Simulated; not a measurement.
# Be_B in BAs (F-43m), charge −1, part 2 of 2

Wanted: the geometry of Be_B at charge −1 in BAs (F-43m), and the states that it brings. We take a cell of 64 host atoms with 1 B taken out and 1 Be put in.

Plane-wave PAW DFT, PBE; relaxation and single points of a defect supercell at fixed charge in a uniform background.

So far: Set-up; Relaxation, PBE.

## 3. Levels and charges at this geometry

Level of this step: plane-wave PAW DFT, PBE; single point of a charged defect supercell on the structure relaxed with PBE; PAW set soft_1.

The relaxed structure is kept and the sampling changed to a 2×2×2 shifted mesh. This run also reports how far each state near the gap is spread.

The sampling is now a 2×2×2 shifted mesh.

The input, qm1.point/input.yaml:

```yaml
crystal:
  checkpoint: "../qm1.relax_smeared.run"
  host: checkpoint
total_charge: -1
basis:
  ecutwfc: 420
  xc_grid: 2
hamiltonian:
  xc: pbe
  pseudopotentials: { kind: paw, paw: { folder: soft_1 } }
kpoints:
  mp_grid: { grid: [2, 2, 2], shift: [0.5, 0.5, 0.5] }
scf:
  occupations: { method: fermi_dirac, width: 0.01 }
  max_iter: 80
output:
  forces: true
  eigenvalues: true
  charged_corrections:
    epsilon: 9.86
    static_epsilon: 9.94
    defect_position: [0.5, 0.5, 0.5]
  eigenstates: { localisation: true }
  populations: true
  band_densities: [{ bands: [v1, v1] }, { bands: [c1, c1] }]
  write_density: true
  write_potential: true
  volumetric_format: npy
  elf: true
checkpoint:
  read: "../qm1.relax_smeared.run"
  write: "../qm1.point.run"
  compress: false
  write_wavefunctions: false
  write_every: 100000
```

Command:

```sh
dft run input.yaml --threads 4 --pin off --max-ram 7536MiB --backend cpu --events-out ev --progress --plain --runs-dir out
```

Numbers of over 12 decimals in the logs are rounded to 6 here.

The program printed:

```text
[...]
Warning: the atoms were moved onto the symmetric positions of the space group found under crystal.symmetry.tolerance 1.0e-5 (fractional; [...]
Warning: checkpoint.read: the run can stay near the saved state's solution: 58 site(s) moved relative to the saved geometry (max |Δs| = 7.000e-6 fractional); [...]
crystal.checkpoint: the structure is that of <dir>, a `relax` run, at its step 4: its result, under pbe at a charge of -1 e; 64 atoms read, 0 with a starting moment; crystal.structure_sha256 for this input is
[...]
Crystal: 64 atoms, lattice volume = 889.892 Å³
Basis set: ecut = 420 eV, 17365 PW (Γ), exchange–correlation on 144×144×144 points (8 copies of the dense FFT grid, shifted against one another)
Bands: 352, of which v1, the nominal top of the filled ones, is band 288 counted from 1 (287 counted from 0)
Symmetry: 1 space group operations
k-points: 4 of 8 (time reversal used)
[...]
iter 1 solved again at ethr=1.62e-5 eV; its pass at ethr=3.10e-3 eV (dr2=9.31e-2 eV) is discarded
[...]
SCF iter   7: F=-160313.769880 eV  HF=-160313.769879 eV  |F-HF|=6.25e-8  |Δ(HF+E_count)|=   2.58e-6  Δρ=2.09e-6  dr2=3.63e-8  ethr=1.74e-11  ⟨swp⟩=10.0  Hψ=10556  notcnv=0
SCF 1 converged in 7 iterations: F = -160313.769880 eV  dr2 = 3.63e-8
[...]
SCF converged after 7 iterations
Free energy (F): -160313.769880 eV
[...]
Internal energy: -160313.769880 eV  (E = F + TS)
E sigma→0 (E₀):  -160313.769880 eV
Fermi energy:    11.027325 eV
[...]
--- Forces (eV/Å), atoms counted from 1 ---
  atom   1  B      0.00000026     0.00000010    -0.00000003
  atom   2  B      0.00164844     0.01009645    -0.01009684
  [... 5 atoms left out ...]
  atom   8  As     0.06072425     0.06072423    -0.06072336
  [... 3 atoms left out ...]
  atom  12  B      0.00069046     0.00702037    -0.00068983
  [... 6 atoms left out ...]
  atom  19  B      0.00068976     0.00068984    -0.00702027
  [... 11 atoms left out ...]
  atom  31  As     0.06072366    -0.06072357     0.06072418
  [... 2 atoms left out ...]
  atom  34  B      0.00702042     0.00069006    -0.00068953
  [... 7 atoms left out ...]
  atom  42  B     -0.00702069    -0.00069008    -0.00068998
  [... 1 atom left out ...]
  atom  44  B     -0.00069002    -0.00702048    -0.00068970
  [... 1 atom left out ...]
  atom  46  As    -0.06072417    -0.06072365    -0.06072398
  [... 6 atoms left out ...]
  atom  53  As    -0.06072357     0.06072375     0.06072437
  [... 3 atoms left out ...]
  atom  57  Be     0.00000004     0.00000020     0.00000066
  [... 7 atoms left out ...]
  max |Σ_I F_I| component: 1.10e-6 eV/Å
--- Charged-cell corrections in eV (Makov–Payne, q = -1.000 e, ε = 9.860 of the electrons, 9.940 with the ions) ---
[...]
E_corr1          = +0.215396  (monopole, q²α_M/2εL)
  F Makov-Payne    = n/a  (the rows are of the electrons' constant alone; dft place-levels tells what screens the charge)
[...]
--- Band table (eV) ---
[...]
[... further k-points left out ...]
--- Löwdin populations: 64 sites ---
  site symbol       q [e]
     0      B      3.6001
     1      B      3.5997
  [... 5 atoms left out ...]
     7     As     14.8860
  [... 3 atoms left out ...]
    11      B      3.5941
  [... 6 atoms left out ...]
    18      B      3.5941
  [... 11 atoms left out ...]
    30     As     14.8860
  [... 2 atoms left out ...]
    33      B      3.5941
  [... 7 atoms left out ...]
    41      B      3.5941
  [... 1 atom left out ...]
    43      B      3.5941
  [... 1 atom left out ...]
    45     As     14.8860
  [... 6 atoms left out ...]
    52     As     14.8860
  [... 3 atoms left out ...]
    56     Be      0.6040
  [... 7 atoms left out ...]
  spilling = 0.002734 (of n_electrons = 576.000000)
--- Band densities, each state counted as filled ---
  window                                       electrons  max residual (eV)  cut levels
  bands: [v1, v1]                               2.000000             1.9e-9           4
  bands: [c1, c1]                               2.000000             1.3e-4           4
```

Run time: 2 min. Hardware: 4 threads of Arm Neoverse V1, shared host; peak memory 5.1 GiB.

In the SCF lines HF is the Harris–Foulkes energy and dr2 the Hartree energy of the density residual, in eV; the loop may stop once dr2 is under the threshold and the program's other checks hold. Hψ counts applications of the Hamiltonian.

Under PBE at a 2×2×2 shifted mesh the largest force component on this structure is 0.06 eV/Å.

From eigenstates.tsv, first k-point; energies on the run's zero. The participation number counts the atoms that a state is spread over, of 64; bands count from 0.

```csv
spin,band,energy (eV),occupation,participation,largest share on,share
both,282,9.058,2.00,19.0,As8,0.17
both,283,9.167,2.00,54.8,B27,0.02
both,284,9.371,2.00,43.6,As53,0.06
both,285,9.371,2.00,43.6,As46,0.06
both,286,10.046,2.00,51.1,As53,0.05
both,287,10.046,2.00,51.1,As46,0.05
both,288,12.009,0.00,60.6,B43,0.02
both,289,12.009,0.00,60.6,B2,0.03
both,290,12.061,0.00,59.5,B1,0.03
both,291,12.416,0.00,62.4,B3,0.02
both,292,12.416,0.00,62.4,B2,0.02
```

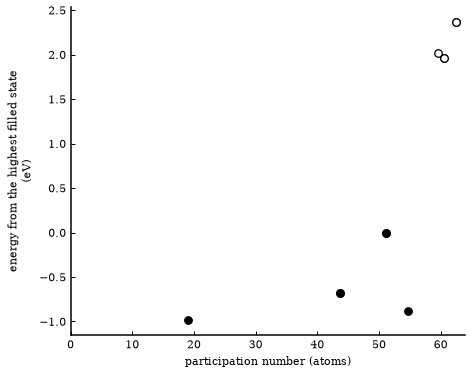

States next to the filling edge at the first k-point: energy against spread. Filled marks are occupied, open marks empty.

Under PBE at the first k-point of a 2×2×2 shifted mesh, the highest filled state is spread over 51 of 64 atoms, and the lowest empty one, 1.96 eV above it, is spread over 61 of 64 atoms.

Valence electrons by atom (Löwdin), nearest atoms first, with the excess over far atoms of the same element, which can also hold differences between inequivalent host sites (the log counts sites from 0):

```csv
atom,distance from the centre (Å),electrons,excess
Be57,0.00,0.604,-
As8,2.14,14.886,0.506
As46,2.14,14.886,0.506
As31,2.14,14.886,0.506
As53,2.15,14.886,0.506
B12,3.42,3.594,-0.009
B34,3.42,3.594,-0.009
B42,3.42,3.594,-0.009
```

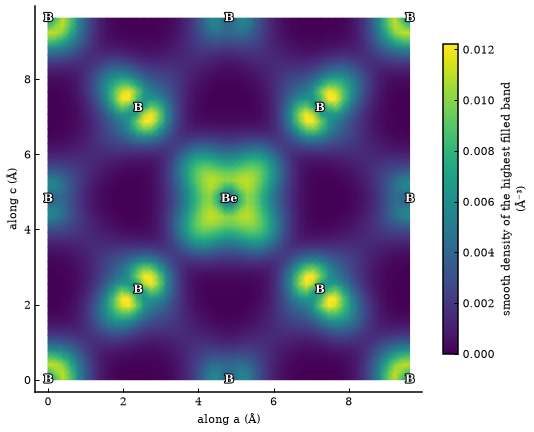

Smooth density of the highest filled band in the ac plane at fractional y = 0.500, through the centre, with atoms of B and Be within 0.45 Å of it.

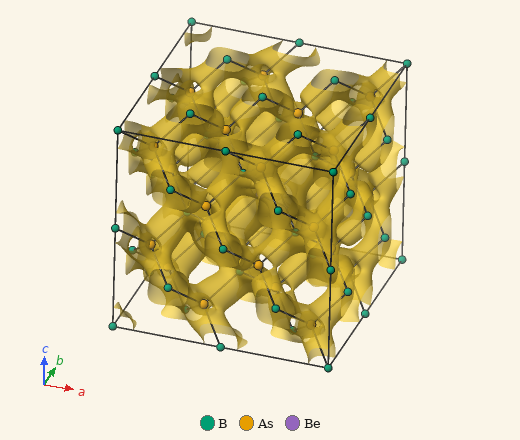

Surface of smooth density of the highest filled band = 0.0028 Å⁻³, which holds about 70 % of the integral of its size. Bonds to atoms that aren't drawn are left out.

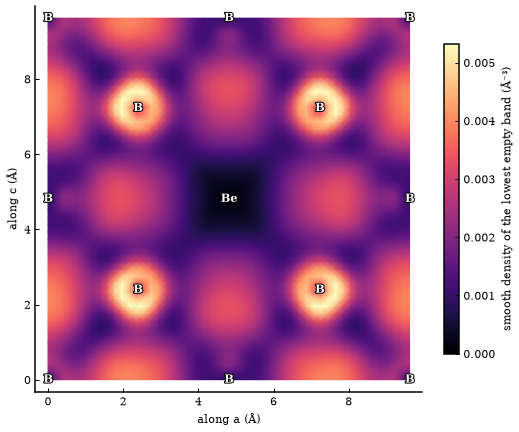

Smooth density of the lowest empty band in the ac plane at fractional y = 0.500, through the centre, with atoms of B and Be within 0.45 Å of it.

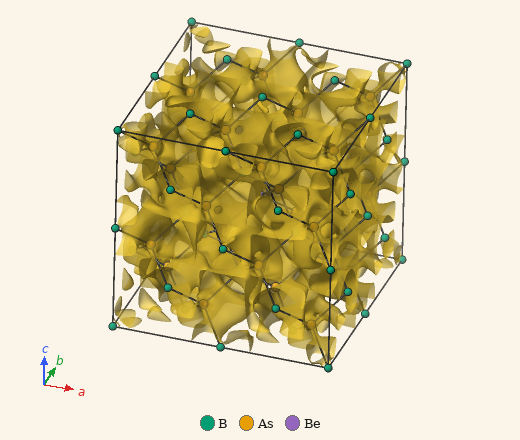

Surface of smooth density of the lowest empty band = 0.0021 Å⁻³, which holds about 70 % of the integral of its size. Bonds to atoms that aren't drawn are left out.

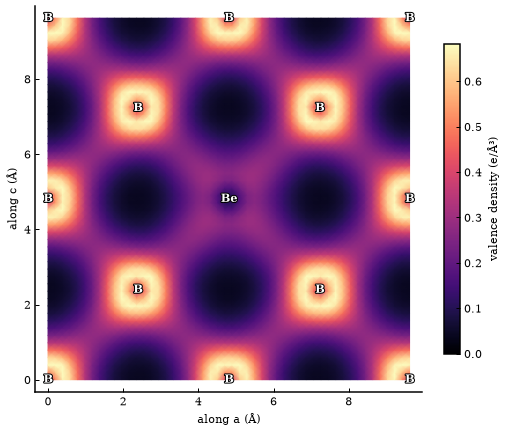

Valence density in the ac plane at fractional y = 0.500, through the centre, with atoms of B and Be within 0.45 Å of it. It is the smooth field of the valence electrons, not physical close to the nuclei.

From the caveats of place-levels on the PBE run of this state at a 2×2×2 shifted mesh, each cut to its opening words:

- charge −1: it parts from the run at its places by a charge that spreads by about 3.4 Å along one vector (1.7 Å or more is wide), by its potential at epsilon 9.86, taken [...]

## 4. Results

| Quantity | Value |
| --- | --- |
| charge | −1 |
| total moment | none, the run has no spin polarisation |
| energy gained in the first finished relaxation of this state as set up | 0.69 eV, from the randomly displaced start |
| largest displacement from the ideal sites | 0.06 Å |
| neighbours of Be57 | As 2.14, As 2.14, As 2.14, As 2.14, B 3.42, B 3.42, B 3.42, B 3.42, B 3.42, B 3.42, B 3.42, B 3.42, B 3.42, B 3.42 Å |
| move of Be57 off its site | 0.00 Å |
| highest filled state at the first k-point | spread over 51 of 64 atoms |
| lowest empty state at the first k-point | 1.96 eV above it, spread over 61 of 64 atoms |

At charge −1 the cell relaxes by 0.69 eV from its start (a figure that depends in part on that start) in its first finished relaxation; after the last one (PBE) atoms stand up to 0.06 Å from the ideal sites; at the first k-point the highest filled state is spread over 51 of 64 atoms and the lowest empty one lies 1.96 eV above it. place-levels (PBE) holds charge −1 at 0 μB. The energy fell by 0.689 eV from the randomly displaced start; against the sites as typed, As8 ends farthest off, by 0.06 Å, once the mean shift is taken out. Against a neutral run at the same places, place-levels reads the difference in charge as wide (3.43 Å where it is widest against the cell, wide from 1.67 Å); the carrier so read can be that of either run. Limits: PBE makes the gap too small and tends to spread out bound carriers.

[Logs are printed without paths, hosts, clocks, repeated set-up lines and the standing remarks that a program may print on its own settings, such as how far it seeks lower states.]

[Hosts, paths, dates, database ids (printed as entryN), source tags and the programs' standing remarks are cut or masked in the printed files.]

[A defect's name tells the site on which it was built; relaxed atoms can leave that site.]

[For some hosts the program warned that the k-mesh of the response run may be too coarse for force constants and the static dielectric constant; such warnings are not shown here.]
